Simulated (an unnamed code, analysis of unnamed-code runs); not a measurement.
**Charge state +1 of OV in C (Fd-3m)**

Wanted: the geometry of OV at charge +1 in C (Fd-3m), and the states that it brings. We take a cell of 64 host atoms with 1 site emptied and 1 O put on a site of the host.

Method: plane-wave PAW DFT, r2SCAN; relaxation and single points of a defect supercell at fixed charge in a uniform background, in the unnamed code.

## 1. Starting point

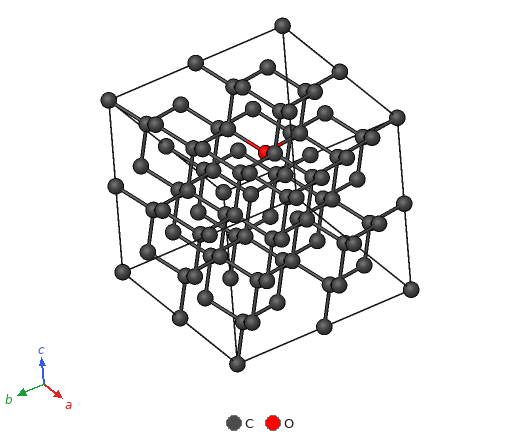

The cell as given, from a free direction (carbon dark grey, oxygen red). Bonds to atoms that aren't drawn are left out. Some periodic images of atoms are drawn too.

The cell holds 63 atoms: 62 C and 1 O. Cell: a = 7.121 Å, b = 7.121 Å, c = 7.121 Å, α = 90.0°, β = 90.0°, γ = 90.0°. It derives from C (space group Fd-3m). Nearest the centre at fractional (0.500, 0.500, 0.500): C23 at 1.54 Å, C38 at 1.54 Å, C60 at 1.54 Å, O16 at 1.54 Å, C28 at 2.52 Å, C27 at 2.52 Å, C19 at 2.52 Å, C12 at 2.52 Å. The cell carries charge +1.

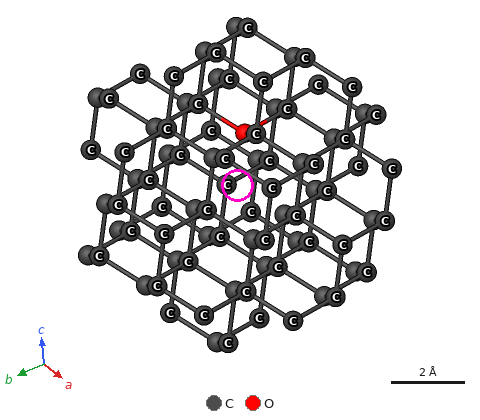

The atoms within 5 Å of the centre. A ring marks the centre wherever it is empty.

Known beforehand: the electronic dielectric constant, 5.87, and the static one, 5.87, from a response run on this crystal (DFPT, PBEsol) at that run's own cell.

The cell's shortest repeat is 7.1 Å.

The total moment is held at 1 μB.

## 2. Relaxation, r2SCAN

Random displacements of about 0.05 Å break the site symmetry at the start, so that the relaxation can reach a distorted minimum if there is one. Forces are taken at the zone centre alone. The cell holds 1 electron fewer than the neutral one, with a uniform background that keeps it neutral on the whole. The electron count is odd, so at least one spin is unpaired; this run locks the moment at 1 μB.

qp1_M1.relax_smeared/input.yaml

```yaml
crystal:
  lattice:
    - [7.1205178, 0.0, 0.0]
    - [0.0, 7.1205178, 0.0]
    - [0.0, 0.0, 7.1205178]
  atoms:
    - { symbol: C, position: [0.0, 0.0, 0.0] }
    - { symbol: C, position: [0.0, 0.25, 0.25] }
    - { symbol: C, position: [0.25, 0.0, 0.25] }
    - { symbol: C, position: [0.25, 0.25, 0.0] }
    - { symbol: C, position: [0.125, 0.125, 0.125] }
    - { symbol: C, position: [0.125, 0.375, 0.375] }
    - { symbol: C, position: [0.375, 0.125, 0.375] }
    - { symbol: C, position: [0.375, 0.375, 0.125] }
    - { symbol: C, position: [0.0, 0.0, 0.5] }
    - { symbol: C, position: [0.0, 0.25, 0.75] }
    - { symbol: C, position: [0.25, 0.0, 0.75] }
    - { symbol: C, position: [0.25, 0.25, 0.5] }
    - { symbol: C, position: [0.125, 0.125, 0.625] }
    - { symbol: C, position: [0.125, 0.375, 0.875] }
    - { symbol: C, position: [0.375, 0.125, 0.875] }
    - { symbol: O, position: [0.375, 0.375, 0.625] }
    - { symbol: C, position: [0.0, 0.5, 0.0] }
    - { symbol: C, position: [0.0, 0.75, 0.25] }
    - { symbol: C, position: [0.25, 0.5, 0.25] }
    - { symbol: C, position: [0.25, 0.75, 0.0] }
    - { symbol: C, position: [0.125, 0.625, 0.125] }
    - { symbol: C, position: [0.125, 0.875, 0.375] }
    - { symbol: C, position: [0.375, 0.625, 0.375] }
    - { symbol: C, position: [0.375, 0.875, 0.125] }
    - { symbol: C, position: [0.0, 0.5, 0.5] }
    - { symbol: C, position: [0.0, 0.75, 0.75] }
    - { symbol: C, position: [0.25, 0.5, 0.75] }
    - { symbol: C, position: [0.25, 0.75, 0.5] }
    - { symbol: C, position: [0.125, 0.625, 0.625] }
    - { symbol: C, position: [0.125, 0.875, 0.875] }
    - { symbol: C, position: [0.375, 0.625, 0.875] }
    - { symbol: C, position: [0.375, 0.875, 0.625] }
    - { symbol: C, position: [0.5, 0.0, 0.0] }
    - { symbol: C, position: [0.5, 0.25, 0.25] }
    - { symbol: C, position: [0.75, 0.0, 0.25] }
    - { symbol: C, position: [0.75, 0.25, 0.0] }
    - { symbol: C, position: [0.625, 0.125, 0.125] }
    - { symbol: C, position: [0.625, 0.375, 0.375] }
    - { symbol: C, position: [0.875, 0.125, 0.375] }
    - { symbol: C, position: [0.875, 0.375, 0.125] }
    - { symbol: C, position: [0.5, 0.0, 0.5] }
    - { symbol: C, position: [0.5, 0.25, 0.75] }
    - { symbol: C, position: [0.75, 0.0, 0.75] }
    - { symbol: C, position: [0.75, 0.25, 0.5] }
    - { symbol: C, position: [0.625, 0.125, 0.625] }
    - { symbol: C, position: [0.625, 0.375, 0.875] }
    - { symbol: C, position: [0.875, 0.125, 0.875] }
    - { symbol: C, position: [0.875, 0.375, 0.625] }
    - { symbol: C, position: [0.5, 0.5, 0.0] }
    - { symbol: C, position: [0.5, 0.75, 0.25] }
    - { symbol: C, position: [0.75, 0.5, 0.25] }
    - { symbol: C, position: [0.75, 0.75, 0.0] }
    - { symbol: C, position: [0.625, 0.625, 0.125] }
    - { symbol: C, position: [0.625, 0.875, 0.375] }
    - { symbol: C, position: [0.875, 0.625, 0.375] }
    - { symbol: C, position: [0.875, 0.875, 0.125] }
    - { symbol: C, position: [0.5, 0.75, 0.75] }
    - { symbol: C, position: [0.75, 0.5, 0.75] }
    - { symbol: C, position: [0.75, 0.75, 0.5] }
    - { symbol: C, position: [0.625, 0.625, 0.625] }
    - { symbol: C, position: [0.625, 0.875, 0.875] }
    - { symbol: C, position: [0.875, 0.625, 0.875] }
    - { symbol: C, position: [0.875, 0.875, 0.625] }
  host:
    repeats: [2, 2, 2]
    atoms:
      - { symbol: C, position: [0.0, 0.0, 0.0] }
      - { symbol: C, position: [0.0, 0.5, 0.5] }
      # ... 6 more atoms of the perfect host
total_charge: 1
basis:
  ecutwfc: 500
  xc_grid: 2
hamiltonian:
  xc: r2scan
kpoints:
  mp_grid: { grid: [1, 1, 1] }
magnetization:
  spin_polarized: true
  initial_magnetization: 1
  spin_locking: { lock_magnetization: hard }
scf:
  occupations: { method: fermi_dirac, width: 0.01 }
  max_iter: 100
output:
  forces: true
  charged_corrections:
    epsilon: 5.87
    static_epsilon: 5.87
    defect_position: [0.5, 0.5, 0.5]
relax:
  f_tol: 0.01
  max_steps: 80
  random_displacement: { amplitude: 0.05, seed: 1699 }
checkpoint:
  write: "../qp1_M1.relax_smeared.run"
  compress: false
  write_wavefunctions: true
  write_every: 100000
```

The run is started by

```bash
dft run input.yaml --threads 4 --pin off --max-ram 8478MiB --backend cpu --events-out ev --progress --plain --runs-dir out
```

Numbers of over 12 decimals in the logs are rounded to 6 here.

Log:

```text
[... repeated set-up lines and file paths are left out, and long positions are rounded to six places ...]
Warning: This run holds its total moment fixed (magnetization.spin_locking.lock_magnetization: hard) and mixes its density by anderson or broyden (scf.mixing.algorithm, typed or taken by auto). [...]
Engine: dft, aarch64-unknown-linux-gnu
Pseudopotentials: kind: paw
Pseudopotential: C, paw, valence charge 4, recommended cutoff 500 eV (meta_gga), C.paw
Pseudopotential: O, paw, valence charge 6, recommended cutoff 500 eV (meta_gga), O.paw
Functional definition: r2SCAN
  parameter k0 = 0.174
  parameter k1 = 0.065
  parameter a1 = 4.9479
  exchange = r2scan_x(k0 = k0, k1 = k1, a1 = a1)
  correlation = r2scan_c
Crystal: 63 atoms, lattice volume = 361.023 Å³
Basis set: ecut = 500 eV, 9093 PW (Γ), exchange–correlation on 108×108×108 points (8 copies of the dense FFT grid, shifted against one another)
Bands: 190, of which v1, the nominal top of the filled ones, is band 127 counted from 1 (126 counted from 0)
Symmetry: 1 space group operations
k-points: 1
Non-local potential: C, projectors of the file, l = 0: 2, l = 1: 2, l = 2: 1
Non-local potential: O, projectors of the file, l = 0: 2, l = 1: 2, l = 2: 1
PAW form: soft (Blöchl's): semilocal exchange-correlation on the pseudo side does not see the compensation charge
PAW frozen core: C, regenerated for the run's functional (the file was generated under x = pbe(κ = 0.804, μ = 0.219515), c = pbe(β = 0.066725))
PAW frozen core: O, regenerated for the run's functional (the file was generated under x = pbe(κ = 0.804, μ = 0.219515), c = pbe(β = 0.066725))
PAW one-centre angular grid: C, 302 points (default); XC on 239 of its mesh's 2573 points in the sphere
PAW one-centre angular grid: O, 302 points (default); XC on 160 Gauss nodes
Initial density: superposition of atomic densities (chi_scale 0.1, normalization cell, long waves kept (reshape's long-wave potential 0.46 eV rms))
Starting moments: Σ|m| = 1 μB on 63 of 63 sites
Initial wavefunctions: pseudopotential atomic-orbital guess
Functional: x = r2scan, c = r2scan; τ floored in thin density (d = 2e-4 eV/Å³)
SCF iter   1: F=—  HF=-16172.804354 eV  |F-HF|=—  |Δ(HF+E_count)|=         —  Δρ=7.47e-2 (↑7.46e-2 ↓7.47e-2)  dr2=7.38e1  dr2_τ=3.89e0  dr2_m=2.23e-1  M=1.000 μB ∫|m|=1.003 μB  β_m=1.20  ethr=3.10e-3  ⟨swp⟩=6.0  Hψ=1608  notcnv=0  defer=52
preconditioner: auto → Resta (q_TF=auto, 2.571 Å⁻¹)  ε∞=4.0  [insulator: Δε(μ)=0.090 eV  Ē_g=18.039 eV  σ=0.010 eV  W_gap=0.98  n_scr=92 (ndim 8)  ℏωp=31.1 eV  f_vac=0.000  D(μ)=2.14/eV (n_scr^D=6)  ε∞_Penn≈4.0]
spin=Collinear: Resta preconditioning applied to the charge; magnetization (m = ρ↑ − ρ↓) channel mixes plain (no charge-response kernel on spin).
SCF iter   2: F=—  HF=-16165.818941 eV  |F-HF|=—  |Δ(HF+E_count)|=    6.99e0  Δρ=5.26e-2 (↑5.26e-2 ↓5.25e-2)  dr2=3.37e1  dr2_τ=1.75e-1  dr2_m=4.61e-2  M=1.000 μB ∫|m|=1.415 μB  β_m=1.20  ethr=3.10e-3  ⟨swp⟩=3.0  Hψ=720  notcnv=0  defer=110  κ⁻¹=1.0e0(r=1)
SCF iter   3: F=—  HF=-16161.470732 eV  |F-HF|=—  |Δ(HF+E_count)|=    4.35e0  Δρ=2.63e-2 (↑2.62e-2 ↓2.63e-2)  dr2=7.51e0  dr2_τ=5.53e-2  dr2_m=7.84e-3  M=1.000 μB ∫|m|=1.985 μB  β_m=1.20  ethr=3.10e-3  ⟨swp⟩=4.0  Hψ=670  notcnv=0  defer=116  κ⁻¹=1.5e-1(r=2)
SCF iter   4: F=—  HF=-16160.538205 eV  |F-HF|=—  |Δ(HF+E_count)|=   9.33e-1  Δρ=9.27e-3 (↑9.27e-3 ↓9.14e-3)  dr2=8.82e-1  dr2_τ=1.01e-2  dr2_m=6.88e-3  M=1.000 μB ∫|m|=2.219 μB  β_m=1.20  ethr=2.97e-3  ⟨swp⟩=4.0  Hψ=702  notcnv=0  defer=119  κ⁻¹=1.7e-2(r=3)
SCF iter   5: F=—  HF=-16160.542045 eV  |F-HF|=—  |Δ(HF+E_count)|=   3.84e-3  Δρ=3.50e-3 (↑3.49e-3 ↓3.50e-3)  dr2=1.10e-1  dr2_τ=1.77e-3  dr2_m=1.03e-3  M=1.000 μB ∫|m|=2.104 μB  β_m=1.20  ethr=3.49e-4  ⟨swp⟩=4.0  Hψ=531  notcnv=0  defer=119  κ⁻¹=2.5e-3(r=4)
SCF iter   6: F=—  HF=-16160.577903 eV  |F-HF|=—  |Δ(HF+E_count)|=   3.59e-2  Δρ=1.76e-3 (↑1.76e-3 ↓1.75e-3)  dr2=1.72e-2  dr2_τ=4.87e-4  dr2_m=4.47e-4  M=1.000 μB ∫|m|=2.047 μB  β_m=1.20  ethr=4.36e-5  ⟨swp⟩=3.0  Hψ=484  notcnv=0  defer=119  κ⁻¹=3.3e-4(r=5)
SCF iter   7: F=—  HF=-16160.592873 eV  |F-HF|=—  |Δ(HF+E_count)|=   1.50e-2  Δρ=8.30e-4 (↑8.30e-4 ↓8.16e-4)  dr2=3.88e-3  dr2_τ=1.03e-4  dr2_m=5.52e-5  M=1.000 μB ∫|m|=2.005 μB  β_m=1.20  ethr=6.81e-6  ⟨swp⟩=3.0  Hψ=619  notcnv=0  defer=119  κ⁻¹=7.4e-5(r=6)
SCF iter   8: F=—  HF=-16160.595897 eV  |F-HF|=—  |Δ(HF+E_count)|=   3.02e-3  Δρ=3.48e-4 (↑3.45e-4 ↓3.48e-4)  dr2=8.57e-4  dr2_τ=1.66e-5  dr2_m=7.08e-6  M=1.000 μB ∫|m|=1.980 μB  β_m=1.20  ethr=1.53e-6  ⟨swp⟩=2.5  Hψ=482  notcnv=0  defer=119  κ⁻¹=1.7e-5(r=7)
SCF iter   9: F=—  HF=-16160.596307 eV  |F-HF|=—  |Δ(HF+E_count)|=   4.10e-4  Δρ=1.12e-4 (↑1.12e-4 ↓1.02e-4)  dr2=1.01e-4  dr2_τ=1.49e-6  dr2_m=4.07e-6  M=1.000 μB ∫|m|=1.971 μB  β_m=1.20  ethr=3.39e-7  ⟨swp⟩=4.0  Hψ=623  notcnv=0  defer=116  κ⁻¹=2.6e-6(r=8)
SCF iter  10: F=—  HF=-16160.596367 eV  |F-HF|=—  |Δ(HF+E_count)|=   6.03e-5  Δρ=4.57e-5 (↑4.57e-5 ↓4.05e-5)  dr2=1.57e-5  dr2_τ=2.01e-7  dr2_m=4.71e-7  M=1.000 μB ∫|m|=1.971 μB  β_m=1.20  ethr=3.98e-8  ⟨swp⟩=2.0  Hψ=567  notcnv=0  defer=116  κ⁻¹=9.7e-7(r=8)
SCF iter  11: F=—  HF=-16160.596384 eV  |F-HF|=—  |Δ(HF+E_count)|=   1.64e-5  Δρ=2.57e-5 (↑2.57e-5 ↓2.21e-5)  dr2=4.31e-6  dr2_τ=5.91e-8  dr2_m=1.13e-7  M=1.000 μB ∫|m|=1.972 μB  β_m=1.20  ethr=6.20e-9  ⟨swp⟩=2.0  Hψ=481  notcnv=0  defer=116  κ⁻¹=3.7e-7(r=8)
SCF iter  12: F=-16160.596390 eV  HF=-16160.596390 eV  |F-HF|=4.88e-7  |Δ(HF+E_count)|=   5.87e-6  Δρ=1.03e-5 (↑9.02e-6 ↓1.03e-5)  dr2=7.41e-7  dr2_τ=9.42e-9  dr2_m=1.27e-8  M=1.000 μB ∫|m|=1.973 μB  ethr=9.88e-10  ⟨swp⟩=4.0  Hψ=1038  notcnv=0
SCF 1 converged in 12 iterations: F = -16160.596390 eV  dr2 = 7.41e-7
  greatest PAW one-centre occupation: 0.869 electrons in one spin orbital (limit 2), on the O atom at site 15 (counted from 0), in its partial waves of l = 0
relax step   1: F+E_penalty+E_count = -16160.59639028 eV  Δ(F+E_penalty+E_count) = +0.000e0 eV  max|allowed force component| = 4.313e0 eV/Å  Δτ_max = 0.0000 Å  (12 SCF iters, dr2 threshold 2.50e-6 eV, accepted)
[... the SCF cycles and remarks between the steps are left out from here to the last step ...]
relax step   2: F+E_penalty+E_count = -16164.66659978 eV  Δ(F+E_penalty+E_count) = -4.070e0 eV  max|allowed force component| = 1.904e0 eV/Å  Δτ_max = 0.1268 Å  (8 SCF iters, dr2 threshold 1.00e-4 eV, accepted)
relax step   3: F+E_penalty+E_count = -16165.48814971 eV  Δ(F+E_penalty+E_count) = -8.215e-1 eV  max|allowed force component| = 4.321e-1 eV/Å  Δτ_max = 0.0561 Å  (7 SCF iters, dr2 threshold 1.00e-4 eV, accepted)
relax step   4: F+E_penalty+E_count = -16165.51087780 eV  Δ(F+E_penalty+E_count) = -2.273e-2 eV  max|allowed force component| = 1.460e-1 eV/Å  Δτ_max = 0.0261 Å  (6 SCF iters, dr2 threshold 1.17e-5 eV, accepted)
relax step   5: F+E_penalty+E_count = -16165.51473018 eV  Δ(F+E_penalty+E_count) = -3.852e-3 eV  max|allowed force component| = 2.120e-2 eV/Å  Δτ_max = 0.0058 Å  (6 SCF iters, dr2 threshold 1.33e-6 eV, accepted)
relax step   6: F+E_penalty+E_count = -16165.51480992 eV  Δ(F+E_penalty+E_count) = -7.974e-5 eV  max|allowed force component| = 5.831e-3 eV/Å  Δτ_max = 0.0006 Å  (5 SCF iters, accepted)
SCF iter   1: F=—  HF=-16165.514815 eV  |F-HF|=—  |Δ(HF+E_count)|=         —  Δρ=1.31e-5 (↑1.31e-5 ↓1.25e-5)  dr2=1.31e-6  dr2_τ=5.66e-7  dr2_m=5.27e-8  M=1.000 μB ∫|m|=2.216 μB  β_m=1.20  ethr=4.62e-9  ⟨swp⟩=4.5  Hψ=1136  notcnv=0  defer=118
SCF iter   2: F=—  HF=-16165.514815 eV  |F-HF|=—  |Δ(HF+E_count)|=   4.78e-7  Δρ=8.77e-6 (↑8.69e-6 ↓8.77e-6)  dr2=5.91e-7  dr2_τ=3.81e-9  dr2_m=4.68e-9  M=1.000 μB ∫|m|=2.216 μB  β_m=1.20  ethr=5.17e-10  ⟨swp⟩=2.0  Hψ=606  notcnv=0  defer=118  κ⁻¹=1.0e0(r=1)
SCF iter   3: F=—  HF=-16165.514815 eV  |F-HF|=—  |Δ(HF+E_count)|=   5.05e-8  Δρ=4.60e-6 (↑4.60e-6 ↓4.54e-6)  dr2=1.40e-7  dr2_τ=9.21e-10  dr2_m=4.68e-10  M=1.000 μB ∫|m|=2.216 μB  β_m=1.20  ethr=2.34e-10  ⟨swp⟩=2.0  Hψ=429  notcnv=0  defer=118  κ⁻¹=1.7e-1(r=2)
SCF iter   4: F=-16165.514815 eV  HF=-16165.514815 eV  |F-HF|=1.96e-9  |Δ(HF+E_count)|=  7.42e-10  Δρ=1.47e-6 (↑1.37e-6 ↓1.47e-6)  dr2=1.36e-8  dr2_τ=1.28e-10  dr2_m=4.21e-10  M=1.000 μB ∫|m|=2.216 μB  ethr=3.95e-11  ⟨swp⟩=4.0  Hψ=903  notcnv=0
SCF 7 converged in 4 iterations: F = -16165.514815 eV  dr2 = 1.36e-8
relax step   7: F+E_penalty+E_count = -16165.51481516 eV  Δ(F+E_penalty+E_count) = -5.244e-6 eV  max|allowed force component| = 2.427e-3 eV/Å  Δτ_max = 0.0002 Å  (4 SCF iters, accepted)
NSCF: frozen V_eff on 1 k-points
the band table was solved once a step of the walk had ended and its energy, with any forces and stress, was formed, with the checks that follow a solve (2080 applications of the Hamiltonian). They found nothing against the state; [...]
iter 1 solved again at ethr=5.39e-12 eV; its pass at ethr=3.10e-3 eV (dr2=1.36e-8 eV) is discarded
SCF iter   1: F=—  HF=-16165.514815 eV  |F-HF|=—  |Δ(HF+E_count)|=         —  Δρ=1.47e-6 (↑1.37e-6 ↓1.47e-6)  dr2=1.36e-8  dr2_τ=1.28e-10  dr2_m=4.21e-10  M=1.000 μB ∫|m|=2.216 μB  β_m=1.20  ethr=5.39e-12  ⟨swp⟩=1.0  Hψ=1058  notcnv=0
SCF iter   2: F=-16165.514815 eV  HF=-16165.514815 eV  |F-HF|=1.16e-9  |Δ(HF+E_count)|=   3.21e-9  Δρ=1.02e-6 (↑9.91e-7 ↓1.02e-6)  dr2=6.79e-9  dr2_τ=4.85e-11  dr2_m=7.67e-11  M=1.000 μB ∫|m|=2.216 μB  ethr=5.38e-12  ⟨swp⟩=3.0  Hψ=650  notcnv=0
SCF 8 converged in 2 iterations: F = -16165.514815 eV  dr2 = 6.79e-9
NSCF: frozen V_eff on 1 k-points
the band table was solved once a step of the walk had ended and its energy, with any forces and stress, was formed, with the checks that follow a solve (1381 applications of the Hamiltonian). They found nothing against the state; [...]
SCF converged after 2 iterations
Stability not checked: this state was not tested for a lower state beside it, because the mixer in use, unlike msr1, does not test its closes by its own steps (another_mixer; see scf.mixing.algorithm and scf.lower_state_search)
Magnetization: 1.0000 μB (127.0000 up, 126.0000 down)
Absolute magnetization: 2.2176 μB (∫|ρ↑−ρ↓|, with the PAW one-centre terms)
Spin contamination: 0.2572 ħ² per cell (⟨S²⟩ above its minimum at these occupations)
Per-site moments (μB) at R_I (Å): [(0.000333586, 0.635117), (-0.00179357, 0.634478), (0.00114445, 0.633831), [... 60 left out ...]
Free energy (F): -16165.514815 eV
Harris-Foulkes:  -16165.514815 eV  (|F-HF|=1.16e-9)
Internal energy: -16165.514815 eV  (E = F + TS)
E sigma→0 (E₀):  -16165.514815 eV
Fermi energy:    14.793467 (↑ 14.793481, ↓ 14.287397) eV
--- Per-component energies (eV) ---
  E_band       = 886.676580
  E_kinetic    = 5878.767695
  E_local      = -4262.509919  (includes V_loc(G=0)·N_el)
  E_nonlocal   = 1674.353530
  E_hartree    = 1005.125129
  E_xc         = -3030.225529
  E_vxc        = -4190.308525  (∫ρ·V_xc dr)
  E_paw        = -6405.793976  (= ΣΔE_a)
  E_vpaw       = -446.250054  (= ΣTr[D̂ρ^β])
  E_aug_tail   = 0.001286  (compensation charges beyond the density's cutoff)
  E_vtau       = 222.372218  (kinetic-family band-sum trace: ∫τ·v_τ [+ j·A + Jᵃ·Aᵃ] dr)
  E_ewald      = -11023.665119
  E_core_change = -1.567913  (= ΣΔE_core)
  E_smearing   = -0.000000  (= −TS)
  E_closure    = 0.000000  (closes the sum)
  E_deformation_potential = 21.280516  (in the stress; not in F)
  Σ components = -16165.514815   (vs F -16165.514815, Δ=0.00e0)
--- Forces (eV/Å), atoms counted from 1 ---
  atom   1  C     -0.00020099    -0.00015547    -0.00010563
  atom   2  C      0.00026269     0.00012098    -0.00031449
  [... 9 atoms left out ...]
  atom  12  C      0.00187935     0.00183327     0.00225376
  [... 3 atoms left out ...]
  atom  16  O     -0.00256205    -0.00093112    -0.00244981
  [... 2 atoms left out ...]
  atom  19  C      0.00128999    -0.00130365     0.00140413
  [... 3 atoms left out ...]
  atom  23  C     -0.00086302     0.00066777     0.00014855
  [... 3 atoms left out ...]
  atom  27  C     -0.00040581     0.00042990    -0.00020685
  atom  28  C      0.00018424    -0.00027396    -0.00023949
  [... 9 atoms left out ...]
  atom  38  C      0.00008572    -0.00014307     0.00052382
  [... 3 atoms left out ...]
  atom  42  C      0.00198955    -0.00113626     0.00092732
  [... 7 atoms left out ...]
  atom  50  C      0.00035673    -0.00022383    -0.00018372
  [... 9 atoms left out ...]
  atom  60  C     -0.00073773    -0.00003267    -0.00029218
  [... 3 atoms left out ...]
  max |Σ_I F_I| component: 7.92e-3 eV/Å
--- Charged-cell corrections in eV (Makov–Payne, q = +1.000 e, ε = 5.870) ---
  F (periodic)     = -16165.514815  (uncorrected; the corrections below are reported, never added to it)
  E_corr1          = +0.488739  (monopole, q²α_M/2εL)
  F Makov-Payne    = -16165.026076  (F + E_corr1; no measured alignment; for a localised charge, not one spread in a band: unchecked)
  no potential alignment in this run, which stands beside a crystal: run the host's input off dft write-host-input, and read the two finished runs by dft place-levels (neither reads a slab, a wire or a sheet, whose cell leaves a vacuum)
--- Band table (eV) ---
  k-point 0 ↑: bands = ["-12.1778", "-9.3010", "-7.3731", "-7.3630", [... 182 left out ...] "24.3706", "24.3995", "24.4064", "24.5507"]
  k-point 0 ↓: bands = ["-12.1631", "-9.2844", "-7.3678", "-7.3456", [... 182 left out ...] "24.3874", "24.4198", "24.4210", "24.5747"]
--- Relaxed structure (7 steps of the walk, 7 accepted, 0 SCFs on fresh bases) ---
  F+E_penalty+E_count = -16165.51481516 eV   max|allowed force component| = 2.427e-3 eV/Å
  atoms:
    - { symbol: C, position: [-0.000314, -0.000784, 8.789774504140754e-5] }
    - { symbol: C, position: [0.000327, 0.249180, 0.250257] }
    [... 9 atoms left out ...]
    - { symbol: C, position: [0.244748, 0.243635, 0.499206] }
    [... 3 atoms left out ...]
    - { symbol: O, position: [0.364895, 0.363513, 0.635817] }
    [... 2 atoms left out ...]
    - { symbol: C, position: [0.254312, 0.498547, 0.253203] }
    [... 3 atoms left out ...]
    - { symbol: C, position: [0.369698, 0.633916, 0.365378] }
    [... 3 atoms left out ...]
    - { symbol: C, position: [0.244763, 0.500081, 0.755663] }
    - { symbol: C, position: [0.254321, 0.746090, 0.500762] }
    [... 9 atoms left out ...]
    - { symbol: C, position: [0.634399, 0.365316, 0.361381] }
    [... 3 atoms left out ...]
    - { symbol: C, position: [0.500421, 0.243655, 0.755656] }
    [... 7 atoms left out ...]
    - { symbol: C, position: [0.500586, 0.748446, 0.250858] }
    [... 9 atoms left out ...]
    - { symbol: C, position: [0.634416, 0.637931, 0.634003] }
    [... 3 atoms left out ...]
```

It took 57 s on 4 threads of Arm Neoverse V2, shared host; peak memory 0.93 GiB.

(Part 1 of 2 ends here.)

[Logs are printed without paths, hosts, clocks, repeated set-up lines and the standing remarks that a program may print on its own settings, such as how far it seeks lower states.]

[Hosts, paths, dates, database ids (printed as entryN), source tags and the programs' standing remarks are cut or masked in the printed files.]

[A defect's name tells the site on which it was built; relaxed atoms can leave that site.]

[For some hosts the program warned that the k-mesh of the response run may be too coarse for force constants and the static dielectric constant; such warnings are not shown here.]
